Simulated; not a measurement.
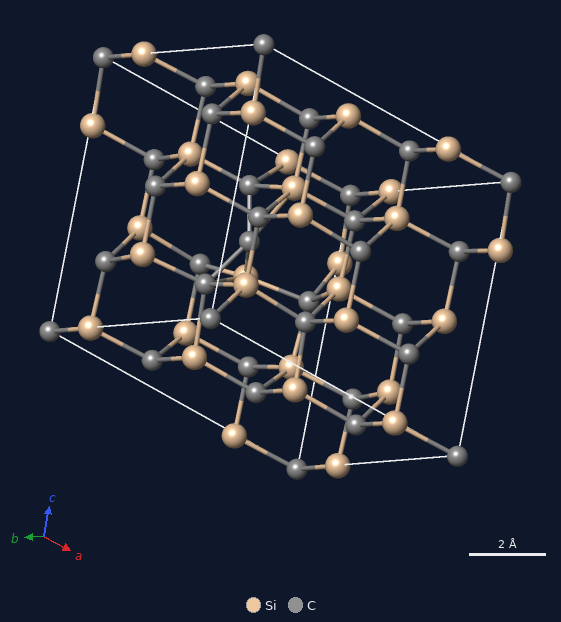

**Figure 1.** The structure as given in the input (ball-and-stick view of the cell of the calculation, seen at an oblique angle). An atom can appear more than once, as a periodic image.

## Si16C17 (charge +1): geometry relaxation (part 1 of 3)

The run: geometry relaxation of Si16C17 (defect cell, 33 atoms in the cell, total charge +1). Method and program: DFT PBE, scalar-relativistic, plane waves, PAW, spin-polarised.

The structure derives from a Materials Project entry. It belongs to a series of runs on one base structure; here: C interstitial, charge +1, atoms relaxed at the host's cell.

Input file:
```yaml
crystal:
  lattice:
    - [4.3797259415, -4.3797259415, 4.3797259415]
    - [4.3797259415, 4.3797259415, -4.3797259415]
    - [-4.3797259415, 4.3797259415, 4.3797259415]
  atoms:
    - { symbol: Si, position: [0.5001707305, 0.0057416334, 0.2433850354] }
    - { symbol: Si, position: [0.7615509186, 0.7498677409, 0.2373281843] }
    - { symbol: Si, position: [-0.0087018487, 0.4949179573, 0.2505740112] }
    - { symbol: Si, position: [0.2478841856, -0.0109168057, 0.499339613] }
    - { symbol: Si, position: [0.2470043918, 0.2456317977, 0.2555302948], spin: 0.091 }
    - { symbol: Si, position: [0.5557549067, 0.7916563762, 0.4655177368], spin: 0.091 }
    - { symbol: Si, position: [0.7398620408, 0.5056378036, 0.5010867858], spin: 0.091 }
    - { symbol: Si, position: [0.0132811719, 0.0075967039, 0.7557863469] }
    - { symbol: Si, position: [-0.0028006073, 0.2464706315, 0.5004187466] }
    - { symbol: Si, position: [0.2366894891, 0.7408716982, 0.7518112391] }
    - { symbol: Si, position: [0.4929185252, 0.486711318, 0.7442989822], spin: 0.091 }
    - { symbol: Si, position: [0.7410698193, -0.0100588294, -0.0118312102] }
    - { symbol: Si, position: [0.7573360712, 0.258251671, 0.756069376] }
    - { symbol: Si, position: [-0.0001300069, 0.747596892, -0.0019212165] }
    - { symbol: Si, position: [0.2611564857, 0.5071282084, 0.0108305844] }
    - { symbol: Si, position: [0.5009036664, 0.2469638863, 0.000476362] }
    - { symbol: C, position: [0.5076836304, 0.0137631773, 0.4987322] }
    - { symbol: C, position: [0.7883425919, 0.766716751, 0.491640255], spin: 0.091 }
    - { symbol: C, position: [-0.0105415456, 0.4937926766, 0.4988637649] }
    - { symbol: C, position: [0.255275364, -0.0039625744, 0.752893559] }
    - { symbol: C, position: [0.2370598895, 0.2316075933, 0.4976738734], spin: 0.091 }
    - { symbol: C, position: [0.4642869881, 0.7230871916, 0.7503702414], spin: 0.091 }
    - { symbol: C, position: [0.7453956354, 0.5017617086, 0.7524721104], spin: 0.091 }
    - { symbol: C, position: [-0.0036545302, -0.0052722201, -0.0049147992] }
    - { symbol: C, position: [0.007425993, 0.2563095058, 0.7605268454] }
    - { symbol: C, position: [0.2495721068, 0.7503330853, 0.0056025265] }
    - { symbol: C, position: [0.5040746585, 0.4953596953, 0.0036321831] }
    - { symbol: C, position: [0.747017769, -0.0030096194, 0.2432806269] }
    - { symbol: C, position: [0.7476742531, 0.2448760036, -0.0034640659] }
    - { symbol: C, position: [0.0056771876, 0.7442053572, 0.2438321423] }
    - { symbol: C, position: [0.2427303958, 0.4973818855, 0.2688321208], spin: 0.091 }
    - { symbol: C, position: [0.4975389806, 0.257731649, 0.2469766128], spin: 0.091 }
    - { symbol: C, position: [0.4344551426, 0.6033140574, 0.52563852], spin: 0.091 }
  host:
    lattice:
      - [0.0, 2.1898629708, 2.1898629708]
      - [2.1898629708, 0.0, 2.1898629708]
      - [2.1898629708, 2.1898629708, 0.0]
    atoms:
      - { symbol: Si, position: [0.25, 0.25, 0.25] }
      - { symbol: C, position: [0.0, 0.0, 0.0] }
total_charge: 1
basis:
  ecutwfc: 420
  xc_grid: 2
kpoints:
  mp_grid: { grid: [2, 2, 2], shift: [0.5, 0.5, 0.5] }
hamiltonian:
  xc: pbe
scf:
  occupations: { method: gaussian, width: 0.01 }
output:
  forces: true
  stress: false
  eigenvalues: true
  populations: true
  charged_corrections:
    defect_position: [0.5, 0.5, 0.5]
    epsilon: [[10.3878, 0.0, 0.0], [0.0, 10.3878, 0.0], [0.0, 0.0, 10.3878]]
  write_density: true
  write_potential: true
  elf: true
  volumetric_format: npy
magnetization:
  spin_polarized: true
relax:
  adjacent_minimum: "off"
  f_tol: 0.025
  max_steps: 45
```

Command:
```bash
dft run input.yaml --threads 4 --pin off --max-ram 10240MiB --backend cpu --events-out ev --progress --plain --runs-dir out
```

Log:
```
Engine: dft, x86_64-unknown-linux-gnu
Pseudopotentials: kind: paw
Pseudopotential: Si, paw, valence charge 4, recommended cutoff 420 eV (normal), Si.paw
Pseudopotential: C, paw, valence charge 4, recommended cutoff 420 eV (normal), C.paw
Functional definition: PBE
  parameter kappa = 0.804
  parameter beta = 0.06672455060314922
  exchange = pbe_x(kappa = kappa, mu = beta*pi^2/3)
  correlation = pbe_c(beta = beta)
Crystal: 33 atoms, lattice volume = 336.048 Å³
Basis set: ecut = 420 eV, 6603 PW (Γ), exchange–correlation on 108×108×108 points (8 copies of the dense FFT grid, shifted against one another)
Bands: 100, of which v1, the nominal top of the filled ones, is band 66 counted from 1 (65 counted from 0)
Symmetry: 1 space group operations
Space group: P1 (ITA 1), of the structure as read, at distance tolerance 7.0e-5 Å
Magnetic group: BNS 1.1 (UNI 1), of the structure as read, at distance tolerance 7.0e-5 Å
k-points: 4 of 8 (time reversal used)
Non-local potential: Si, projectors of the file, l = 0: 2, l = 1: 2, l = 2: 2
Non-local potential: C, projectors of the file, l = 0: 2, l = 1: 2, l = 2: 1
PAW form: soft (Blöchl's): semilocal exchange-correlation on the pseudo side does not see the compensation charge
PAW one-centre angular grid: Si, 110 points (default); XC on 64 Gauss nodes
PAW one-centre angular grid: C, 110 points (default); XC on 64 Gauss nodes
Initial density: superposition of atomic densities (chi_scale 0.1, normalization cell)
Starting moments: Σ|m| = 1.001 μB on 11 of 33 sites
Initial wavefunctions: pseudopotential atomic-orbital guess
Functional: x = pbe(κ = 0.804, μ = 0.2195149727645171), c = pbe(β = 0.06672455060314922)
SCF iter   1: F=—  HF=-14478.249546 eV  |F-HF|=—  |Δ(HF+E_count)|=         —  Δρ=7.72e-2 (↑7.68e-2 ↓7.72e-2)  dr2=9.82e1  dr2_m=4.07e-2  M=0.551 μB ∫|m|=0.579 μB  β_m=0.30  ethr=3.10e-3  ⟨swp⟩=6.0  Hψ=3616  notcnv=0  defer=79
preconditioner: auto → Resta (q_TF=auto, 2.332 Å⁻¹)  ε∞=4.3  [insulator: Δε(μ)=0.015 eV  Ē_g=12.858 eV  σ=0.010 eV  W_gap=0.71  n_scr=78 (ndim 8)  ℏωp=23.2 eV  f_vac=0.000  D(μ)=21.57/eV (n_scr^D=224)  ε∞_Penn≈4.3]
spin=Collinear: Resta preconditioning applied to the charge; magnetization (m = ρ↑ − ρ↓) channel mixes plain (no charge-response kernel on spin).
SCF iter   2: F=—  HF=-14457.138504 eV  |F-HF|=—  |Δ(HF+E_count)|=    2.11e1  Δρ=4.28e-2 (↑4.25e-2 ↓4.28e-2)  dr2=2.97e1  dr2_m=2.01e-2  M=0.564 μB ∫|m|=0.581 μB  β_m=0.30  ethr=3.10e-3  ⟨swp⟩=3.0  Hψ=1531  notcnv=0  defer=232
SCF iter   3: F=—  HF=-14448.736660 eV  |F-HF|=—  |Δ(HF+E_count)|=    8.40e0  Δρ=1.46e-2 (↑1.46e-2 ↓1.45e-2)  dr2=1.67e0  dr2_m=6.56e-3  M=0.500 μB ∫|m|=0.528 μB  β_m=0.30  ethr=3.10e-3  ⟨swp⟩=3.5  Hψ=1185  notcnv=0  defer=232
SCF iter   4: F=—  HF=-14448.494432 eV  |F-HF|=—  |Δ(HF+E_count)|=   2.42e-1  Δρ=3.92e-3 (↑3.92e-3 ↓3.87e-3)  dr2=1.33e-1  dr2_m=3.86e-3  M=0.500 μB ∫|m|=0.519 μB  β_m=0.30  ethr=1.27e-3  ⟨swp⟩=2.0  Hψ=962  notcnv=0  defer=234
SCF iter   5: F=—  HF=-14448.512402 eV  |F-HF|=—  |Δ(HF+E_count)|=   1.80e-2  Δρ=1.60e-3 (↑1.54e-3 ↓1.60e-3)  dr2=1.80e-2  dr2_m=2.28e-3  M=0.500 μB ∫|m|=0.522 μB  β_m=0.30  ethr=1.02e-4  ⟨swp⟩=3.0  Hψ=1132  notcnv=0  defer=234
SCF iter   6: F=—  HF=-14448.516371 eV  |F-HF|=—  |Δ(HF+E_count)|=   3.97e-3  Δρ=9.26e-4 (↑9.26e-4 ↓9.17e-4)  dr2=3.36e-3  dr2_m=1.36e-3  M=0.500 μB ∫|m|=0.525 μB  β_m=0.30  ethr=1.37e-5  ⟨swp⟩=3.2  Hψ=1033  notcnv=0  defer=234
SCF iter   7: F=—  HF=-14448.519384 eV  |F-HF|=—  |Δ(HF+E_count)|=   3.01e-3  Δρ=5.96e-4 (↑5.76e-4 ↓5.96e-4)  dr2=5.07e-4  dr2_m=8.19e-4  M=0.500 μB ∫|m|=0.528 μB  β_m=0.30  ethr=2.57e-6  ⟨swp⟩=2.0  Hψ=1173  notcnv=0  defer=234
Mixer restart at iter 7: flushing history
spin-set hold released at iteration 7 (site moments contracting): the magnetisation degrees of freedom join the quasi-Newton model from the next iteration; the mixer history was flushed
SCF iter   8: F=—  HF=-14448.519980 eV  |F-HF|=—  |Δ(HF+E_count)|=   5.96e-4  Δρ=4.61e-4 (↑4.45e-4 ↓4.61e-4)  dr2=2.73e-4  dr2_m=4.99e-4  M=0.500 μB ∫|m|=0.531 μB  β_m=0.65  ethr=3.87e-7  ⟨swp⟩=2.0  Hψ=1043  notcnv=0  defer=234
SCF iter   9: F=—  HF=-14448.520983 eV  |F-HF|=—  |Δ(HF+E_count)|=   1.00e-3  Δρ=1.08e-4 (↑1.04e-4 ↓1.08e-4)  dr2=6.91e-6  dr2_m=3.33e-5  M=0.513 μB ∫|m|=0.553 μB  β_m=0.79  ethr=2.08e-7  ⟨swp⟩=2.4  Hψ=1196  notcnv=0  defer=234
SCF iter  10: F=—  HF=-14448.521056 eV  |F-HF|=—  |Δ(HF+E_count)|=   7.35e-5  Δρ=1.50e-4 (↑1.30e-4 ↓1.50e-4)  dr2=8.75e-6  dr2_m=5.87e-5  M=0.532 μB ∫|m|=0.573 μB  β_m=0.79  ethr=5.28e-9  ⟨swp⟩=21.9  Hψ=8310  notcnv=0
SCF iter  11: F=-14448.533073 eV  HF=-14448.524083 eV  |F-HF|=8.99e-3  |Δ(HF+E_count)|=   3.03e-3  Δρ=2.03e-3 (↑1.78e-3 ↓2.03e-3)  dr2=2.22e-3  dr2_m=1.08e-2  M=0.926 μB ∫|m|=0.948 μB  β_m=0.49  ethr=5.28e-9  ⟨swp⟩=16.2  Hψ=8284  notcnv=0  recentre
SCF iter  12: F=-14448.521384 eV  HF=-14448.521175 eV  |F-HF|=2.09e-4  |Δ(HF+E_count)|=   2.91e-3  Δρ=3.03e-4 (↑2.64e-4 ↓3.03e-4)  dr2=3.69e-5  dr2_m=2.41e-4  M=0.572 μB ∫|m|=0.609 μB  β_m=0.30  ethr=5.28e-9  ⟨swp⟩=3.9  Hψ=1840  notcnv=0
SCF iter  13: F=-14448.527392 eV  HF=-14448.522571 eV  |F-HF|=4.82e-3  |Δ(HF+E_count)|=   1.40e-3  Δρ=1.51e-3 (↑1.30e-3 ↓1.51e-3)  dr2=1.27e-3  dr2_m=5.83e-3  M=0.815 μB ∫|m|=0.838 μB  β_m=0.29  ethr=5.28e-9  ⟨swp⟩=14.0  Hψ=7714  notcnv=0
SCF iter  14: F=-14448.532919 eV  HF=-14448.524128 eV  |F-HF|=8.79e-3  |Δ(HF+E_count)|=   1.56e-3  Δρ=2.07e-3 (↑1.77e-3 ↓2.07e-3)  dr2=2.64e-3  dr2_m=1.09e-2  M=0.928 μB ∫|m|=0.949 μB  β_m=0.09  ethr=5.28e-9  ⟨swp⟩=3.0  Hψ=1520  notcnv=0
SCF iter  15: F=-14448.537967 eV  HF=-14448.528428 eV  |F-HF|=9.54e-3  |Δ(HF+E_count)|=   4.30e-3  Δρ=2.20e-3 (↑1.87e-3 ↓2.20e-3)  dr2=3.38e-3  dr2_m=1.21e-2  M=0.998 μB ∫|m|=1.020 μB  β_m=0.12  ethr=5.28e-9  ⟨swp⟩=3.5  Hψ=1658  notcnv=0
SCF iter  16: F=-14448.538487 eV  HF=-14448.529768 eV  |F-HF|=8.72e-3  |Δ(HF+E_count)|=   1.34e-3  Δρ=2.10e-3 (↑1.77e-3 ↓2.10e-3)  dr2=3.03e-3  dr2_m=1.10e-2  M=1.000 μB ∫|m|=1.023 μB  β_m=0.01  ethr=5.28e-9  ⟨swp⟩=3.0  Hψ=1358  notcnv=0
SCF iter  17: F=-14448.537583 eV  HF=-14448.527487 eV  |F-HF|=1.01e-2  |Δ(HF+E_count)|=   2.28e-3  Δρ=2.23e-3 (↑1.90e-3 ↓2.23e-3)  dr2=3.25e-3  dr2_m=1.26e-2  M=0.995 μB ∫|m|=1.017 μB  β_m=0.01  ethr=5.28e-9  ⟨swp⟩=3.0  Hψ=1616  notcnv=0  recentre
SCF iter  18: F=-14448.539149 eV  HF=-14448.532035 eV  |F-HF|=7.11e-3  |Δ(HF+E_count)|=   4.55e-3  Δρ=1.92e-3 (↑1.58e-3 ↓1.92e-3)  dr2=2.62e-3  dr2_m=8.98e-3  M=1.000 μB ∫|m|=1.026 μB  β_m=0.04  ethr=5.28e-9  ⟨swp⟩=4.0  Hψ=1897  notcnv=0
SCF iter  19: F=-14448.539433 eV  HF=-14448.532810 eV  |F-HF|=6.62e-3  |Δ(HF+E_count)|=   7.75e-4  Δρ=1.84e-3 (↑1.54e-3 ↓1.84e-3)  dr2=2.40e-3  dr2_m=8.36e-3  M=1.000 μB ∫|m|=1.026 μB  β_m=0.02  ethr=5.28e-9  ⟨swp⟩=3.0  Hψ=1701  notcnv=0  defer=22
SCF iter  20: F=-14448.539595 eV  HF=-14448.533348 eV  |F-HF|=6.25e-3  |Δ(HF+E_count)|=   5.38e-4  Δρ=1.79e-3 (↑1.50e-3 ↓1.79e-3)  dr2=2.30e-3  dr2_m=7.90e-3  M=1.000 μB ∫|m|=1.027 μB  β_m=0.02  ethr=5.28e-9  ⟨swp⟩=2.0  Hψ=1090  notcnv=0  defer=22
SCF iter  21: F=-14448.539704 eV  HF=-14448.533293 eV  |F-HF|=6.41e-3  |Δ(HF+E_count)|=   5.58e-5  Δρ=1.76e-3 (↑1.53e-3 ↓1.76e-3)  dr2=2.06e-3  dr2_m=7.94e-3  M=1.000 μB ∫|m|=1.027 μB  β_m=0.01  ethr=5.28e-9  ⟨swp⟩=3.0  Hψ=1486  notcnv=0  defer=22
SCF iter  22: F=-14448.539765 eV  HF=-14448.533277 eV  |F-HF|=6.49e-3  |Δ(HF+E_count)|=   1.52e-5  Δρ=1.76e-3 (↑1.53e-3 ↓1.76e-3)  dr2=1.98e-3  dr2_m=7.95e-3  M=1.000 μB ∫|m|=1.027 μB  β_m=0.01  ethr=5.28e-9  ⟨swp⟩=2.0  Hψ=1090  notcnv=0  defer=22
SCF iter  23: F=-14448.539795 eV  HF=-14448.533457 eV  |F-HF|=6.34e-3  |Δ(HF+E_count)|=   1.80e-4  Δρ=1.75e-3 (↑1.52e-3 ↓1.75e-3)  dr2=2.00e-3  dr2_m=7.84e-3  M=1.000 μB ∫|m|=1.027 μB  β_m=0.00  ethr=5.28e-9  ⟨swp⟩=2.0  Hψ=1090  notcnv=0  defer=22
SCF iter  24: F=-14448.540101 eV  HF=-14448.534468 eV  |F-HF|=5.63e-3  |Δ(HF+E_count)|=   1.01e-3  Δρ=1.65e-3 (↑1.43e-3 ↓1.65e-3)  dr2=1.82e-3  dr2_m=6.99e-3  M=1.000 μB ∫|m|=1.029 μB  β_m=0.00  ethr=5.28e-9  ⟨swp⟩=3.0  Hψ=1357  notcnv=0  defer=22
SCF iter  25: F=-14448.540485 eV  HF=-14448.534808 eV  |F-HF|=5.68e-3  |Δ(HF+E_count)|=   3.40e-4  Δρ=1.53e-3 (↑1.44e-3 ↓1.53e-3)  dr2=1.12e-3  dr2_m=6.56e-3  M=1.000 μB ∫|m|=1.029 μB  β_m=0.00  ethr=5.28e-9  ⟨swp⟩=3.0  Hψ=1561  notcnv=0  defer=22
SCF iter  26: F=-14448.541339 eV  HF=-14448.537613 eV  |F-HF|=3.73e-3  |Δ(HF+E_count)|=   2.81e-3  Δρ=1.17e-3 (↑1.15e-3 ↓1.17e-3)  dr2=4.56e-4  dr2_m=4.04e-3  M=1.000 μB ∫|m|=1.033 μB  β_m=0.05  ethr=5.28e-9  ⟨swp⟩=3.6  Hψ=1658  notcnv=0  defer=22
SCF iter  27: F=-14448.541981 eV  HF=-14448.540042 eV  |F-HF|=1.94e-3  |Δ(HF+E_count)|=   2.43e-3  Δρ=8.37e-4 (↑8.37e-4 ↓7.95e-4)  dr2=1.87e-4  dr2_m=2.01e-3  M=1.000 μB ∫|m|=1.038 μB  β_m=0.57  ethr=5.28e-9  ⟨swp⟩=3.9  Hψ=1662  notcnv=0  defer=22
SCF iter  28: F=-14448.542786 eV  HF=-14448.542700 eV  |F-HF|=8.64e-5  |Δ(HF+E_count)|=   2.66e-3  Δρ=2.00e-4 (↑2.00e-4 ↓1.67e-4)  dr2=4.10e-5  dr2_m=8.89e-5  M=1.000 μB ∫|m|=1.051 μB  β_m=0.74  ethr=5.28e-9  ⟨swp⟩=4.0  Hψ=2091  notcnv=0  defer=52
SCF iter  29: F=-14448.542836 eV  HF=-14448.542837 eV  |F-HF|=6.03e-7  |Δ(HF+E_count)|=   1.37e-4  Δρ=4.47e-5 (↑4.09e-5 ↓4.47e-5)  dr2=8.07e-6  dr2_m=4.15e-6  M=1.000 μB ∫|m|=1.054 μB  β_m=0.77  ethr=5.28e-9  ⟨swp⟩=13.6  Hψ=6985  notcnv=0
SCF iter  30: F=-14448.542842 eV  HF=-14448.542842 eV  |F-HF|=2.55e-7  |Δ(HF+E_count)|=   4.93e-6  Δρ=1.41e-5 (↑1.20e-5 ↓1.41e-5)  dr2=6.15e-7  dr2_m=3.91e-7  M=1.000 μB ∫|m|=1.054 μB  β_m=0.88  ethr=5.28e-9  ⟨swp⟩=12.0  Hψ=6315  notcnv=0
SCF iter  31: F=-14448.542842 eV  HF=-14448.542843 eV  |F-HF|=1.04e-7  |Δ(HF+E_count)|=   6.85e-7  Δρ=4.20e-6 (↑4.20e-6 ↓4.13e-6)  dr2=1.81e-7  dr2_m=2.14e-8  M=1.000 μB ∫|m|=1.054 μB  ethr=4.69e-10  ⟨swp⟩=9.0  Hψ=4674  notcnv=0
at 12 of the mixer's solves, the last at iteration 23, it left a direction of its history that read negative out of its fit and stepped the other way along it
SCF 1 converged in 31 iterations: F = -14448.542842 eV  dr2 = 1.81e-7
  greatest PAW one-centre occupation: 0.674 electrons in one spin orbital (limit 2), on the C atom at site 32 (counted from 0), in its partial waves of l = 0
relax step   1: F+E_penalty+E_count = -14448.54284245 eV  Δ(F+E_penalty+E_count) = +0.000e0 eV  max|allowed force component| = 1.651e0 eV/Å  Δτ_max = 0.0000 Å  (31 SCF iters, dr2 threshold 1.56e-5 eV, accepted)
Initial density: handed on by an earlier stage of this run
Starting moments: Σ|m| = 1.001 μB on 11 of 33 sites; this step starts from the density that it was given
Initial wavefunctions: those handed on with the density
iter 1 solved again at ethr=5.39e-5 eV; its pass at ethr=3.10e-3 eV (dr2=7.06e-2 eV) is discarded
```

Time and hardware: the PBE relaxation behind this (33 atoms in its input) took 3.1 min on 4 threads of AMD EPYC 7R43 (Zen 3), with a peak memory of 1.1 GiB. The machine was shared, so the time is rough. The program was a development build.
